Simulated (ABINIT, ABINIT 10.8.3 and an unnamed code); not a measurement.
# KCaCl3 (Pm-3m): one GW calculation in two programs

At matched settings, how closely do two programs agree for KCaCl3 (Pm-3m)?

Main program and level: ABINIT 10.8.3 and the unnamed code; PBEsol and many-body steps on it, plane waves.

## 1. Starting point

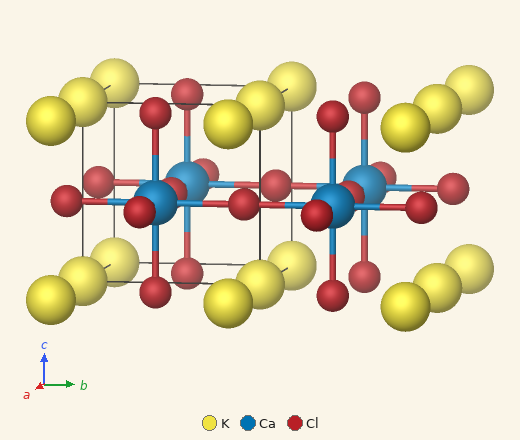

Start, viewed slightly off an axis; potassium yellow, calcium blue, chlorine red. 2×2×1 cells are drawn. Some periodic images of atoms are drawn too.

The cell and positions are those that the Materials Project relaxed with its own functionals (PBE, PBE+U or r2SCAN), kept fixed.

## 2. Empty states on the mesh, 2×2×2 mesh, 300 bands

This step: ABINIT 10.8.3; DFT, PBEsol, plane waves, norm-conserving pseudopotentials.

The sums over transitions need many empty states on a uniform mesh; this step solves for them.

run.abi reads:

```
acell 3*1.0 Angstrom
rprim 
  5.393523000000 0.000000000000 0.000000000000
  0.000000000000 5.393523000000 0.000000000000
  0.000000000000 0.000000000000 5.393523000000
ntypat 3
znucl 19 20 17
natom 5
typat 1 2 3 3 3
xred 
  0.000000000000 0.000000000000 0.000000000000
  0.500000000000 0.500000000000 0.500000000000
  0.000000000000 0.500000000000 0.500000000000
  0.500000000000 0.000000000000 0.500000000000
  0.500000000000 0.500000000000 0.000000000000
pp_dirpath "pseudos"
pseudos "K.upf, Ca.upf, Cl.upf"
ecut 33
ngkpt 2 2 2
nshiftk 1
shiftk 0 0 0
kptopt 1
chksymbreak 0
iscf -2
irdden 1
istwfk *1
nband 300
nbdbuf 26
tolwfr 1e-09
nstep 60
prtvol 0
indata_prefix "in"
outdata_prefix "out"
tmpdata_prefix "tmp"
```

On the command line:

```console
$ OMP_NUM_THREADS=1 mpirun -n 4 abinit run.abi > log
```

Numbers of over 12 decimals in the logs are rounded to 6 here.

What it wrote:

```text
.Version 10.8.3 of ABINIT. v10.8.2 released Aug 2026.

 Symmetries : space group Pm -3 m (#221); Bravais cP (primitive cubic)
[... echo of the input left out ...]
== DATASET  1 ==================================================================
-   mpi_nproc: 4, omp_nthreads: 1 (-1 if OMP is not activated)

--- !DatasetInfo
iteration_state: {dtset: 1, }
dimensions: {natom: 5, nkpt: 4, mband: 300, nsppol: 1, nspinor: 1, nspden: 1, mpw: 9627, }
cutoff_energies: {ecut:  33.0, pawecutdg:  -1.0, }
[...]
2.87360    2.87762    2.87762    2.88919    2.89514    2.89514    2.89514    2.93506
   2.93506    2.93506    2.94290    2.94290    2.94290    3.01049    3.01178    3.01373
   3.02041    3.02271    3.02733    3.03034
 prteigrs : prtvol=0 or 1, do not print more k-points.

== END DATASET(S) ==============================================================
================================================================================

 -outvars: echo values of variables after computation  --------
            nband         300
             nkpt           4
          spgroup         221
 [... the other variables as echoed above ...]

 Calculation completed.
```

Wall time 4 min (4 MPI ranks of Arm Neoverse N1, shared host); peak memory 0.55 GiB; 16 min of CPU time.

Numbers from this step:

```
gap                                                           : 4.647 eV
k of the valence top                                          : 0.5, 0.5, 0.5
k of the conduction bottom                                    : 0, 0, 0
least direct gap                                              : 4.936 eV
k points computed                                             : 4
lowest point of the top converged band, above the valence top : 74.1369 eV
```

On this mesh the gap is 4.647 eV.

The density comes from a self-consistent run that is not shown.

## 3. Screening, 2×2×2 mesh, 123 bands, screening to 114.3 eV

The RPA dielectric matrix is built and inverted for each q.

This step: RPA screening on PBEsol, plane waves, norm-conserving pseudopotentials.

Edit run.abi of step 2 so:

```diff
@@ -23,10 +23,11 @@
 chksymbreak 0
-iscf -2
-irdden 1
 istwfk *1
-nband 300
-nbdbuf 26
-tolwfr 1e-09
-nstep 60
-prtvol 0
+occopt 1
+irdwfk 1
+optdriver 3
+nband 123
+ecuteps 4.2
+inclvkb 2
+awtr 1
+symchi 1
 indata_prefix "in"
```

What it wrote:

```text
.Version 10.8.3 of ABINIT. v10.8.2 released Aug 2026.

 Symmetries : space group Pm -3 m (#221); Bravais cP (primitive cubic)
[... echo of the input left out ...]
== DATASET  1 ==================================================================
-   mpi_nproc: 4, omp_nthreads: 1 (-1 if OMP is not activated)

--- !DatasetInfo
iteration_state: {dtset: 1, }
dimensions: {natom: 5, nkpt: 4, mband: 123, nsppol: 1, nspinor: 1, nspden: 1, mpw: 9627, }
cutoff_energies: {ecut:  33.0, pawecutdg:  -1.0, }
electrons: {nelect:   4.00000000E+01, charge:   0.00000000E+00, occopt:   1.00000000E+00, tsmear:   1.00000000E-02, }

 SCREENING: Calculation of the susceptibility and dielectric matrices

 Based on a program developped by R.W. Godby, V. Olevano, G. Onida, and L. Reining.
 Incorporated in ABINIT by V. Olevano, G.-M. Rignanese, and M. Torrent.
.Using double precision arithmetic ; gwpc =  8

[... cell and pseudopotentials left out ...]
--------------------------------------------------------------------------------

 ==== K-mesh for the wavefunctions ====
 Number of points in the irreducible wedge :     4
[... list of points left out ...]
 Together with 48 symmetry operations and time-reversal symmetry
 yields     8 points in the full Brillouin Zone.

 ==== Q-mesh for the screening function ====
 Number of points in the irreducible wedge :     4
[... list of points left out ...]
 Together with 48 symmetry operations and time-reversal symmetry
 yields     8 points in the full Brillouin Zone.

 setmesh: FFT mesh size selected  =    36x   36x   36
          total number of points  =        46656

 vcoul_init : cutoff-mode = AUXILIARY_FUNCTION
 q-points for optical limit:   1
     1)      0.000010    0.000020    0.000030

- screening: taking advantage of time-reversal symmetry
- Maximum band index for partially occupied states nbvw = 20
- Remaining bands to be divided among processors   nbcw = 103
- Number of bands treated by each node ~25

 Number of electrons calculated from density =   40.0000; Expected =   40.0000
 average of density, n =  0.037779
 r_s =    1.8488
 omega_plasma =   18.7490 [eV]

 calculating chi0 at frequencies [eV] :
  1    0.000000E+00    0.000000E+00
  2    0.000000E+00    1.874902E+01

--------------------------------------------------------------------------------
  q-point number  1        q = ( 0.000000, 0.000000, 0.000000) [r.l.u.]
--------------------------------------------------------------------------------
[... chi0 elements left out ...]
 For q-point:  0.000010 0.000020 0.000030
  dielectric constant =   2.5479
  dielectric constant without local fields =   2.9960

  Average fulfillment of the sum rule on Im[epsilon] for q-point    1 :     58.77  [%]
[... wings left out ...]
  q-point number  2        q = ( 0.500000, 0.000000, 0.000000) [r.l.u.]
--------------------------------------------------------------------------------
[... chi0 elements left out ...]
  Average fulfillment of the sum rule on Im[epsilon] for q-point    2 :     65.01  [%]

 [... 2 further q-points ...]
```

Wall time 49 s (4 MPI ranks); peak memory 1.2 GiB; 3.2 min of CPU time.

This step gave:

```yaml
eps_infinity_with_local_fields_on_this_mesh_along_the_program_s_q_direction: 2.548
the_same_without_local_fields: 2.996
plasma_frequency: 18.75 eV
plane_waves_in_the_screening_matrix: 461
```

Local fields lower ε∞ by 15 %. On a Γ-centred mesh this coarse the value itself is usually too large, while a short band sum pulls it down.

## 4. ABINIT, norm-conserving, Godby-Needs plasmon pole

The self-energy is evaluated for the states that the input lists, and the levels follow from it, in one-shot runs by the linearised quasiparticle equation.

This step: G0W0 on PBEsol, plane waves, norm-conserving pseudopotentials.

Edit run.abi of step 3 so:

```diff
@@ -26,8 +26,17 @@
 irdwfk 1
-optdriver 3
+optdriver 4
 nband 123
+gwcalctyp 0
+ecutsigx 33
+symsigma 1
+nkptgw 2
+kptgw 
+  0.5000000000 0.5000000000 0.5000000000
+  0.0000000000 0.0000000000 0.0000000000
+bdgw 
+  18 24
+  18 24
 ecuteps 4.2
-inclvkb 2
-awtr 1
-symchi 1
+irdscr 1
+ppmodel 1
 indata_prefix "in"
```

What it wrote:

```text
.Version 10.8.3 of ABINIT. v10.8.2 released Aug 2026.

 Symmetries : space group Pm -3 m (#221); Bravais cP (primitive cubic)
[... echo of the input left out ...]
== DATASET  1 ==================================================================
-   mpi_nproc: 4, omp_nthreads: 1 (-1 if OMP is not activated)

--- !DatasetInfo
iteration_state: {dtset: 1, }
dimensions: {natom: 5, nkpt: 4, mband: 123, nsppol: 1, nspinor: 1, nspden: 1, mpw: 9627, }
cutoff_energies: {ecut:  33.0, pawecutdg:  -1.0, }
electrons: {nelect:   4.00000000E+01, charge:   0.00000000E+00, occopt:   1.00000000E+00, tsmear:   1.00000000E-02, }

 SIGMA: Calculation of the GW corrections

 Based on a program developped by R.W. Godby, V. Olevano, G. Onida, and L. Reining.
 Incorporated in ABINIT by V. Olevano, G.-M. Rignanese, and M. Torrent.
.Using double precision arithmetic ; gwpc =  8

[... cell and pseudopotentials left out ...]
--------------------------------------------------------------------------------

 ==== K-mesh for the wavefunctions ====
 Number of points in the irreducible wedge :     4
[... list of points left out ...]
 Together with 48 symmetry operations and time-reversal symmetry
 yields     8 points in the full Brillouin Zone.

 ==== Q-mesh for screening function ====
 Number of points in the irreducible wedge :     4
[... list of points left out ...]
 Together with 48 symmetry operations and time-reversal symmetry
 yields     8 points in the full Brillouin Zone.

 vcoul_init : cutoff-mode = AUXILIARY_FUNCTION
 q-points for optical limit:   1
     1)      0.000010    0.000020    0.000030
 setmesh: FFT mesh size selected  =    54x   54x   54
          total number of points  =       157464

 Number of electrons calculated from density =   40.0000; Expected =   40.0000
 average of density, n =  0.037779
 r_s =    1.8488
 omega_plasma =   18.7490 [eV]

 === KS Band Gaps ===
  >>>> For spin  1
   Minimum direct gap =   4.9356 [eV], located at k-point      :   0.0000  0.0000  0.0000
   Fundamental gap    =   4.6466 [eV], Top of valence bands at :   0.5000  0.5000  0.5000
                                       Bottom of conduction at :   0.0000  0.0000  0.0000
 SIGMA fundamental parameters:
 PLASMON POLE MODEL  1
 number of plane-waves for SigmaX                 9627
 number of plane-waves for SigmaC and W            461
 number of plane-waves for wavefunctions          9627
 number of bands                                   123
 number of independent spin polarizations            1
 number of spinorial components                      1
 number of k-points in IBZ                           4
 number of q-points in IBZ                           4
 number of symmetry operations                      48
 number of k-points in BZ                            8
 number of q-points in BZ                            8
 number of frequencies for dSigma/dE                 9
 frequency step for dSigma/dE [eV]                0.25
 number of omega for Sigma on real axis              0
 max omega for Sigma on real axis  [eV]           0.00
 zcut for avoiding poles [eV]                     0.10

 EPSILON^-1 parameters (SCR file):
 dimension of the eps^-1 matrix on file            461
 dimension of the eps^-1 matrix used               461
 number of plane-waves for wavefunctions          9627
 number of bands                                   123
 number of q-points in IBZ                           4
 number of frequencies                               2
 number of real frequencies                          1
 number of imag frequencies                          1

 matrix elements of self-energy operator (all in [eV])

 Perturbative Calculation

--- !SelfEnergy_ee
iteration_state: {dtset: 1, }
kpoint     : [   0.500,    0.500,    0.500, ]
spin       : 1
KS_gap     :    6.260
QP_gap     :    8.830
Delta_QP_KS:    2.569
data: !SigmaeeData |
     Band     E0 <VxcDFT>   SigX SigC(E0)      Z dSigC/dE  Sig(E)    E-E0       E
       18  -0.113 -14.235 -18.503   2.467   0.805  -0.242 -15.686  -1.451  -1.564
       19  -0.113 -14.235 -18.503   2.467   0.805  -0.242 -15.686  -1.451  -1.564
       20  -0.113 -14.235 -18.503   2.467   0.805  -0.242 -15.686  -1.451  -1.564
       21   6.148  -6.512  -2.560  -2.668   0.871  -0.148  -5.393   1.118   7.266
       22   7.151  -8.334  -3.719  -2.735   0.862  -0.160  -6.713   1.621   8.772
       23   7.151  -8.334  -3.719  -2.735   0.862  -0.160  -6.713   1.621   8.772
[...]
--- !SelfEnergy_ee
iteration_state: {dtset: 1, }
kpoint     : [   0.000,    0.000,    0.000, ]
spin       : 1
KS_gap     :    4.936
QP_gap     :    7.371
Delta_QP_KS:    2.435
data: !SigmaeeData |
     Band     E0 <VxcDFT>   SigX SigC(E0)      Z dSigC/dE  Sig(E)    E-E0       E
[...]
22   5.431 -11.616  -5.726  -3.042   0.843  -0.187  -9.216   2.399   7.830
       23   5.431 -11.616  -5.726  -3.042   0.843  -0.187  -9.216   2.399   7.830
       24   5.431 -11.616  -5.726  -3.042   0.843  -0.187  -9.216   2.399   7.830

== END DATASET(S) ==============================================================
================================================================================

 -outvars: echo values of variables after computation  --------
           etotal      0.0000000000E+00
            nband         123
             nkpt           4
          spgroup         221
 [... the other variables as echoed above ...]

 Calculation completed.
```

The job ended after 37 s (4 MPI ranks; peak memory 1.3 GiB; 2.5 min of CPU time).

This step gave:

- G0W0 gap on the points computed: 7.069 eV
- starting gap on the mesh: 4.647 eV
- k of the valence top: 0.5, 0.5, 0.5
- k of the conduction bottom: 0, 0, 0
- Z at the valence top: 0.805
- Z at the conduction bottom: 0.869
- least direct G0W0 gap on the computed points: 7.37 eV

The gap on the mesh goes from 4.65 eV to 7.07 eV, a correction of +2.42 eV.

## 5. Screening, 2×2×2 mesh, 123 bands, screening to 114.3 eV

This step: RPA screening on PBEsol, plane waves, norm-conserving pseudopotentials.

Edit run.abi of step 4 so:

```diff
@@ -26,17 +26,14 @@
 irdwfk 1
-optdriver 4
+optdriver 3
 nband 123
-gwcalctyp 0
-ecutsigx 33
-symsigma 1
-nkptgw 2
-kptgw 
-  0.5000000000 0.5000000000 0.5000000000
-  0.0000000000 0.0000000000 0.0000000000
-bdgw 
-  18 24
-  18 24
 ecuteps 4.2
-irdscr 1
-ppmodel 1
+inclvkb 2
+awtr 1
+symchi 1
+gwcalctyp 2
+nfreqre 16
+freqremax 40 eV
+nfreqim 8
+spmeth 1
+nomegasf 120
 indata_prefix "in"
```

What it wrote:

```text
.Version 10.8.3 of ABINIT. v10.8.2 released Aug 2026.

 Symmetries : space group Pm -3 m (#221); Bravais cP (primitive cubic)
[... echo of the input left out ...]
== DATASET  1 ==================================================================
-   mpi_nproc: 4, omp_nthreads: 1 (-1 if OMP is not activated)

--- !DatasetInfo
iteration_state: {dtset: 1, }
dimensions: {natom: 5, nkpt: 4, mband: 123, nsppol: 1, nspinor: 1, nspden: 1, mpw: 9627, }
cutoff_energies: {ecut:  33.0, pawecutdg:  -1.0, }
electrons: {nelect:   4.00000000E+01, charge:   0.00000000E+00, occopt:   1.00000000E+00, tsmear:   1.00000000E-02, }

 SCREENING: Calculation of the susceptibility and dielectric matrices

 Based on a program developped by R.W. Godby, V. Olevano, G. Onida, and L. Reining.
 Incorporated in ABINIT by V. Olevano, G.-M. Rignanese, and M. Torrent.
.Using double precision arithmetic ; gwpc =  8

[... cell and pseudopotentials left out ...]
--------------------------------------------------------------------------------

 ==== K-mesh for the wavefunctions ====
 Number of points in the irreducible wedge :     4
[... list of points left out ...]
 Together with 48 symmetry operations and time-reversal symmetry
 yields     8 points in the full Brillouin Zone.

 ==== Q-mesh for the screening function ====
 Number of points in the irreducible wedge :     4
[... list of points left out ...]
 Together with 48 symmetry operations and time-reversal symmetry
 yields     8 points in the full Brillouin Zone.

 setmesh: FFT mesh size selected  =    36x   36x   36
          total number of points  =        46656

 vcoul_init : cutoff-mode = AUXILIARY_FUNCTION
 q-points for optical limit:   1
     1)      0.000010    0.000020    0.000030

- screening: taking advantage of time-reversal symmetry
- Maximum band index for partially occupied states nbvw = 20
- Remaining bands to be divided among processors   nbcw = 103
- Number of bands treated by each node ~25

 Number of electrons calculated from density =   40.0000; Expected =   40.0000
 average of density, n =  0.037779
 r_s =    1.8488
 omega_plasma =   18.7490 [eV]

 calculating chi0 at frequencies [eV] :
  1    0.000000E+00    0.000000E+00
  2    2.666667E+00    0.000000E+00
  3    5.333333E+00    0.000000E+00
[...]
23    0.000000E+00    4.775048E+01
 24    0.000000E+00    6.723320E+01

--------------------------------------------------------------------------------
  q-point number  1        q = ( 0.000000, 0.000000, 0.000000) [r.l.u.]
--------------------------------------------------------------------------------
[... chi0 elements left out ...]
  [... further frequencies ...]

 No. of calculated frequencies >  15, stop printing
 For q-point:  0.000010 0.000020 0.000030
  dielectric constant =   2.5643
  dielectric constant without local fields =   3.0136

  Average fulfillment of the sum rule on Im[epsilon] for q-point    1 :     58.77  [%]
[... wings left out ...]
  q-point number  2        q = ( 0.500000, 0.000000, 0.000000) [r.l.u.]
--------------------------------------------------------------------------------
[... chi0 elements left out ...]
  [... further frequencies ...]

 No. of calculated frequencies >  15, stop printing
  Average fulfillment of the sum rule on Im[epsilon] for q-point    2 :     65.01  [%]

 [... 2 further q-points ...]
```

Wall time 75 s (4 MPI ranks); peak memory 2.5 GiB.

Numbers from this step:

| Item | Value |
| --- | --- |
| ε∞ with local fields, on this mesh, along the program's q direction | 2.564 |
| the same without local fields | 3.014 |
| plasma frequency | 18.75 eV |
| plane waves in the screening matrix | 461 |

(Continued in part 2 of 2.)

[Paths, hosts, dates, memory and timing lines, banners, echoed tables and standing remarks are left out of the program output.]

[Logs are printed without paths, hosts, clocks, repeated set-up lines and the standing remarks that a program may print on its own settings, such as how far it seeks lower states.]

[Runs of the session that timed out or met a known fault of the program may be left out.]

[Hosts, paths, dates, database ids (printed as entryN), source tags and the programs' standing remarks are cut or masked in the printed files.]

[G0W0 gaps are taken among the corrected bands and points alone; a level outside them can change the order at an edge.]

[Where the unnamed code stands beside ABINIT at settings called matched, ABINIT's density can come from a denser mesh and the files from another edition; pairs whose starting gaps differed by over 0.03 eV were left out, so agreement reads better than it is.]
